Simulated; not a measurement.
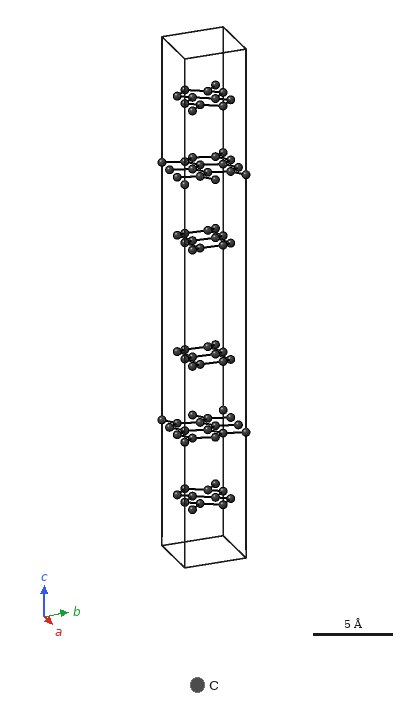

Figure 1. The input geometry (ball-and-stick view of the 3 × 2 repeat of the cell, with the vacuum cut short, seen slightly off an axis). An atom can appear more than once, as a periodic image.

# C: single-point calculation

C (12 atoms in the cell), computed with DFT PBE, scalar-relativistic, plane waves, PAW, PAW set soft_1, no spin polarisation.

The structure derives from a Materials Project entry.

**Input**
```yaml
crystal:
  lattice:
    - [2.5765796379, 0.0, 0.0]
    - [-1.288289819, 2.2313834213, 0.0]
    - [0.0, 0.0, 33.3742824741]
  atoms:
    - { symbol: C, position: [0.6666666667, 0.3333333333, 0.9805841193] }
    - { symbol: C, position: [0.6666666667, 0.3333333333, 0.4765728544] }
    - { symbol: C, position: [0.6666666667, 0.3333333333, 0.7547604756] }
    - { symbol: C, position: [0.6666666667, 0.3333333333, 0.2507492107] }
    - { symbol: C, position: [0.0, 0.0, 0.615666665] }
    - { symbol: C, position: [0.3333333333, 0.6666666667, 0.2547604756] }
    - { symbol: C, position: [0.0, 0.0, 0.115666665] }
    - { symbol: C, position: [0.6666666667, 0.3333333333, 0.615666665] }
    - { symbol: C, position: [0.3333333333, 0.6666666667, 0.7507492107] }
    - { symbol: C, position: [0.3333333333, 0.6666666667, 0.115666665] }
    - { symbol: C, position: [0.3333333333, 0.6666666667, 0.4805841193] }
    - { symbol: C, position: [0.3333333333, 0.6666666667, 0.9765728544] }
basis:
  ecutwfc: 520.0
kpoints:
  mp_grid: { grid: [18, 18, 2] }
hamiltonian:
  xc: pbe
  pseudopotentials: { kind: paw, paw: { folder: soft_1 } }
scf:
  occupations: { method: gaussian, width: 0.15 }
output:
  forces: true
  stress: true
  eigenvalues: true
  write_density: true
  write_potential: true
  elf: true
  volumetric_format: npy
```

Run on 4 threads of Arm Neoverse V2, 24 GiB of memory available, shared host.

Launch command:
```bash
dft run input.yaml --threads 4 --pin off --max-ram 8192MiB --backend cpu --events-out ev --progress --plain --runs-dir out
```

**Output**
```
Engine: dft, aarch64-unknown-linux-gnu
Pseudopotentials: kind: paw
Pseudopotential: C, paw, valence charge 4, recommended cutoff 420 eV (normal), [file]
Functional definition: PBE
  parameter kappa = 0.804
  parameter beta = 0.06672455060314922
  exchange = pbe_x(kappa = kappa, mu = beta*pi^2/3)
  correlation = pbe_c(beta = beta)
Crystal: 12 atoms, lattice volume = 191.880 Å³
Basis set: ecut = 520 eV, 5177 PW (Γ), exchange–correlation on 40×40×500 points (8 copies of the dense FFT grid, shifted against one another)
Bands: 36, of which v1, the nominal top of the filled ones, is band 24 counted from 1 (23 counted from 0)
Symmetry: 24 space group operations
Space group: P63/mmc (ITA 194), of the structure as read, at distance tolerance 5.8e-5 Å
k-points: 74 of 648
Non-local potential: C, projectors of the file, l = 0: 2, l = 1: 2, l = 2: 1
PAW form: soft (Blöchl's): semilocal exchange-correlation on the pseudo side does not see the compensation charge
PAW one-centre angular grid: C, 110 points (default); XC on 64 Gauss nodes
Initial density: superposition of atomic densities (neutral atoms: chi_scale 0, normalization atom)
Initial wavefunctions: pseudopotential atomic-orbital guess
Functional: x = pbe(κ = 0.804, μ = 0.2195149727645171), c = pbe(β = 0.06672455060314922)
SCF iter   1: F=—  HF=-3013.671763 eV  |F-HF|=—  |Δ(HF+E_count)|=         —  Δρ=7.93e-2  dr2=1.07e1  ethr=3.10e-3  ⟨swp⟩=8.2  Hψ=13996  notcnv=0  defer=5
preconditioner: auto → LDOS  [metal: Δε(μ)=0.005 eV  Ē_g=14.759 eV  σ=0.150 eV  W_gap=0.02  n_scr=22 (ndim 8)  ℏωp=18.6 eV  f_vac=0.316  D(μ)=0.55/eV (n_scr^D=6)  β→1.0]
SCF iter   2: F=—  HF=-3010.045176 eV  |F-HF|=—  |Δ(HF+E_count)|=    3.63e0  Δρ=2.71e-2  dr2=1.62e0  ethr=3.10e-3  ⟨swp⟩=4.5  Hψ=7345  notcnv=0  defer=464
SCF iter   3: F=—  HF=-3009.290668 eV  |F-HF|=—  |Δ(HF+E_count)|=   7.55e-1  Δρ=1.63e-3  dr2=5.11e-3  ethr=3.10e-3  ⟨swp⟩=2.6  Hψ=5378  notcnv=0  defer=459
SCF iter   4: F=—  HF=-3009.288564 eV  |F-HF|=—  |Δ(HF+E_count)|=   2.10e-3  Δρ=2.68e-4  dr2=1.62e-4  ethr=1.07e-5  ⟨swp⟩=2.1  Hψ=4101  notcnv=0  defer=459
SCF iter   5: F=—  HF=-3009.288567 eV  |F-HF|=—  |Δ(HF+E_count)|=   3.25e-6  Δρ=1.99e-4  dr2=1.25e-4  ethr=3.38e-7  ⟨swp⟩=2.0  Hψ=4005  notcnv=0  defer=459
SCF iter   6: F=—  HF=-3009.288540 eV  |F-HF|=—  |Δ(HF+E_count)|=   2.70e-5  Δρ=6.58e-5  dr2=1.50e-5  ethr=2.61e-7  ⟨swp⟩=2.2  Hψ=4039  notcnv=0  defer=459
SCF iter   7: F=—  HF=-3009.288542 eV  |F-HF|=—  |Δ(HF+E_count)|=   1.05e-6  Δρ=1.80e-5  dr2=8.51e-7  ethr=3.13e-8  ⟨swp⟩=2.2  Hψ=3780  notcnv=0  defer=459
SCF iter   8: F=-3009.288541 eV  HF=-3009.288541 eV  |F-HF|=9.64e-9  |Δ(HF+E_count)|=   1.79e-7  Δρ=3.95e-6  dr2=2.22e-8  ethr=2.08e-10  ⟨swp⟩=37.2  Hψ=30004  notcnv=0
the search or the solves at the SCF's close seem to have found levels that the self-consistency loop had missed (the run counts 1). By its estimate they hold under 1e-12 electrons; where the run keeps them, the occupations were computed again with them
SCF 1 converged in 8 iterations: F = -3009.288541 eV  dr2 = 2.22e-8
  greatest PAW one-centre occupation: 0.650 electrons in one spin orbital (limit 2), on the C atom at site 11 (counted from 0), in its partial waves of l = 0
WARN: The output density's exchange-correlation potential varies sharply where the density is thin. Do not read a vacuum level from v_tot or v_xc, or from such a field of the output density. On a cell that repeats whose density bears no net charge and no dipole along the vacuum's axis use v_es (v_loc + v_h of the components); under efield.dipole_correction with no amplitude use v_es + v_field, which holds any external_charges[].barrier, or the levels of the report's work_function block, which leave it out; under a non-zero efield.amplitude the vacuum is tilted and has no level; on a cell that repeats and bears such a dipole with no correction it is tilted too, and efield.dipole_correction with no amplitude gives each side of its ramp a level where efield: is served; in a cell that repeats whose density bears a net charge (total_charge, or a fill off its count) it is curved and has none; of a slab under crystal.periodic whose density bears no net charge use v_es, which has a level on each side, short of where the two are joined; of another it falls or rises all the way out and has none; of a slab beside external_charges read slab_vacuum_level instead, which it has where they leave it neutral. The grid or the basis barely resolves most such structure, and the values can differ between equally converged runs; as a rule a tighter scf.convergence.dr2_threshold does not remove it. Where the density itself ripples (under the LDA too) a higher basis.ecutwfc lessens it. The files hold the spikes' plane waves up to the density's cutoff. Files: v_tot_of_output_density and the like, and their columns of v_z.tsv (output.write_potential); v_xc_of_output_density and the like, and their columns of v_comp_z.tsv (output.write_potential_components). Measured: with its Gaussian average of σ = 0.25 Å subtracted twice, the exchange-correlation potential is over 0.1 eV at 6390 of the grid points where the equally averaged density (valence and model cores) is under 1e-3 e/Å³, and 0.597 eV at the most among them, at an averaged density of 3.6e-5 e/Å³. The input density's (outcome.potential() and, of a run that writes arrays, v_tot and v_xc) is over 0.1 eV, so measured, at 6130 points of its own thin density, 0.583 eV at the most. See output.write_potential in the manual, Limitations
SCF converged after 8 iterations
Free energy (F): -3009.288541 eV
Harris-Foulkes:  -3009.288541 eV  (|F-HF|=9.64e-9)
Internal energy: -3009.282509 eV  (E = F + TS)
E sigma→0 (E₀):  -3009.285525 eV
Entropy (-TS):   -0.006032 eV (-0.503 meV/atom)
Fermi energy:    1.795011 eV
--- Per-component energies (eV) ---
  E_band       = -325.817502
  E_kinetic    = 1015.057899
  E_local      = -5075.807091  (includes V_loc(G=0)·N_el)
  E_nonlocal   = 274.945802
  E_hartree    = 2113.187498
  E_xc         = -551.017512
  E_vxc        = -677.592728  (∫ρ·V_xc dr)
  E_paw        = -1196.642860  (= ΣΔE_a)
  E_vpaw       = -88.796882  (= ΣTr[D̂ρ^β])
  E_aug_tail   = 0.000018  (compensation charges beyond the density's cutoff)
  E_ewald      = 410.993737
  E_smearing   = -0.006032  (= −TS)
  E_closure    = -0.000000  (closes the sum)
  Σ components = -3009.288541   (vs F -3009.288541, Δ=0.00e0)
--- Forces (eV/Å), atoms counted from 1 ---
  atom   1  C      0.00000000     0.00000000    -2.20260905
  atom   2  C      0.00000000     0.00000000     2.20388873
  atom   3  C      0.00000000     0.00000000    -2.20388873
  atom   4  C      0.00000000     0.00000000     2.20260905
  atom   5  C      0.00000000     0.00000000     0.00000000
  atom   6  C     -0.00000000    -0.00000000    -2.20388873
  atom   7  C     -0.00000000    -0.00000000     0.00000000
  atom   8  C     -0.00000000    -0.00000000     0.00000000
  atom   9  C     -0.00000000    -0.00000000     2.20260905
  atom  10  C      0.00000000     0.00000000     0.00000000
  atom  11  C      0.00000000    -0.00000000    -2.20260905
  atom  12  C     -0.00000000    -0.00000000     2.20388873
  max |Σ_I F_I| component: 4.44e-16 eV/Å
--- Stress (GPa, compression-positive) ---
      -26.571815      -0.000000       0.000000
       -0.000000     -26.571815       0.000000
        0.000000       0.000000      -1.005811
  P = ⅓ Tr σ = -18.0498 GPa (-180.498 kbar)
--- Band table (eV; the first three rows and the last of 74) ---
  k-point 0: bands = ["-16.6875", "-16.6875", "-16.6104", "-16.6104", "-16.6098", "-16.6098", "-5.0568", "-5.0563", "-4.9116", "-4.9102", "-4.8183", "-4.8174", "-1.2652", "-1.2652", "-1.2652", "-1.2652", "-1.1021", "-1.1021", "-1.1021", "-1.1021", "-1.1021", "-1.1021", "-1.1021", "-1.1021", "5.0270", "5.2504", "5.3550", "6.0778", "6.0780", "7.0688", "7.3839", "8.0965", "9.3082", "9.3082", "9.3082", "9.3082"]
  k-point 1: bands = ["-16.6875", "-16.6875", "-16.6104", "-16.6104", "-16.6098", "-16.6098", "-5.0566", "-5.0566", "-4.9109", "-4.9109", "-4.8179", "-4.8179", "-1.2652", "-1.2652", "-1.2652", "-1.2652", "-1.1021", "-1.1021", "-1.1021", "-1.1021", "-1.1021", "-1.1021", "-1.1021", "-1.1021", "5.0940", "5.0940", "5.6378", "5.6378", "6.6075", "6.6075", "7.8185", "7.8185", "9.3082", "9.3082", "9.3082", "9.3082"]
  k-point 2: bands = ["-16.6202", "-16.6202", "-16.5429", "-16.5429", "-16.5423", "-16.5423", "-4.9783", "-4.9778", "-4.8340", "-4.8326", "-4.7410", "-4.7401", "-1.5516", "-1.5516", "-1.4011", "-1.4011", "-1.3919", "-1.3919", "-1.3919", "-1.3919", "-1.2383", "-1.2383", "-1.2383", "-1.2383", "5.1142", "5.3381", "5.4400", "6.1582", "6.1661", "7.1504", "7.4655", "8.1804", "9.3274", "9.3324", "9.3393", "9.3431"]
  k-point 73: bands = ["-10.4058", "-10.4058", "-10.4055", "-10.4055", "-10.3128", "-10.3128", "-10.3127", "-10.3127", "-10.3127", "-10.3127", "-10.3127", "-10.3127", "-7.8313", "-7.8313", "-7.6876", "-7.6876", "-7.6876", "-7.6876", "1.7477", "1.7477", "1.7888", "1.7888", "1.7892", "1.7892", "1.7897", "1.7897", "1.8064", "1.8064", "1.8490", "1.8490", "11.9730", "11.9730", "12.0872", "12.0872", "12.1778", "12.1778"]
```

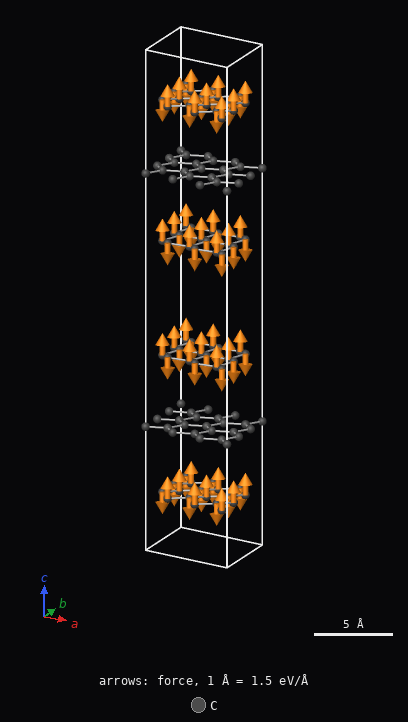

Figure 2. Forces on the atoms as orange arrows (ball-and-stick view of the 3 × 3 repeat of the cell, with the vacuum cut short, seen slightly off an axis). The largest act on C1, C2, C3, C4, C6, C9 and 2 more (2.20 eV/Å). Atoms are counted from 1 in the order of the input and aren't labelled in the picture. The geometry is not a stationary point of this energy.

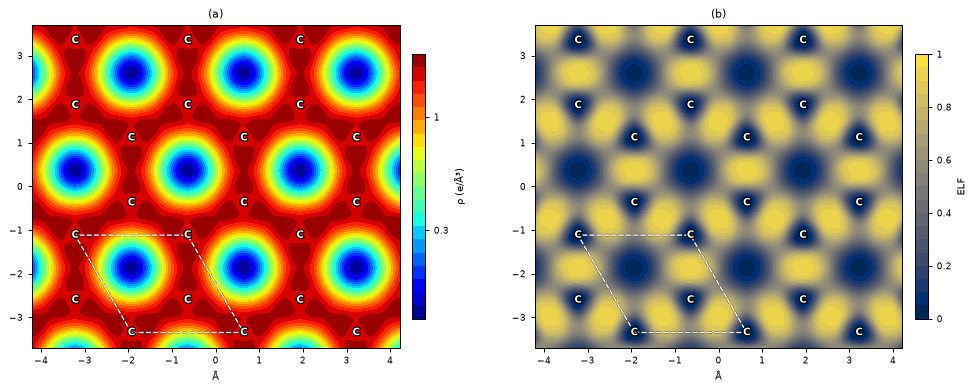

Figure 3. (a) valence pseudo-density; (b) electron localisation function on the (001) plane of the conventional cell. C–C (1.49 Å): the density is about 1.8 e/Å³ at the midpoint; the ELF peaks at about 0.95 between the atoms, which marks a shared electron pair. Away from the nuclei the density in this plane falls to 0.12 e/Å³ at its lowest. Core electrons are frozen (PAW), so the fields are smoothed inside the atomic spheres.

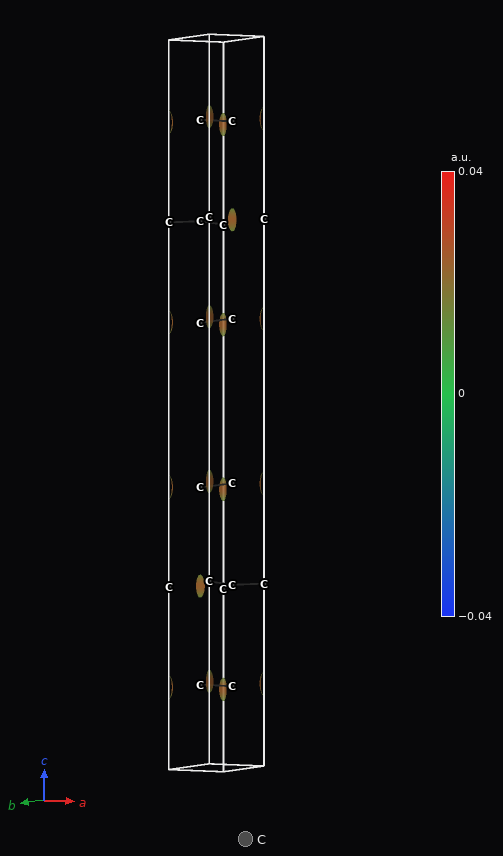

Figure 4. Non-covalent interaction (NCI) plot: the surface where the reduced density gradient is 0.5, for densities under 0.05 a.u., coloured by sign(λ₂)ρ; seen at an oblique angle. The outline is the cell set on symmetry axes.

**Summary**

- outcome: converged
- space group (tolerance 0.01 Å): P6₃/mmc (194)
- electrons treated: 48
- free energy: −3009.2885 eV
- Fermi energy: 1.795 eV
- gap on the k-point mesh: none (metallic)
- pressure: −18.05 GPa
- largest force (length of the vector): 2.204 eV/Å
- wall time: 13 s (CPU time 52 s)
- peak memory: 0.93 GiB

**Notes**

The program warns: the exchange-correlation potential is rough where the density is thin.
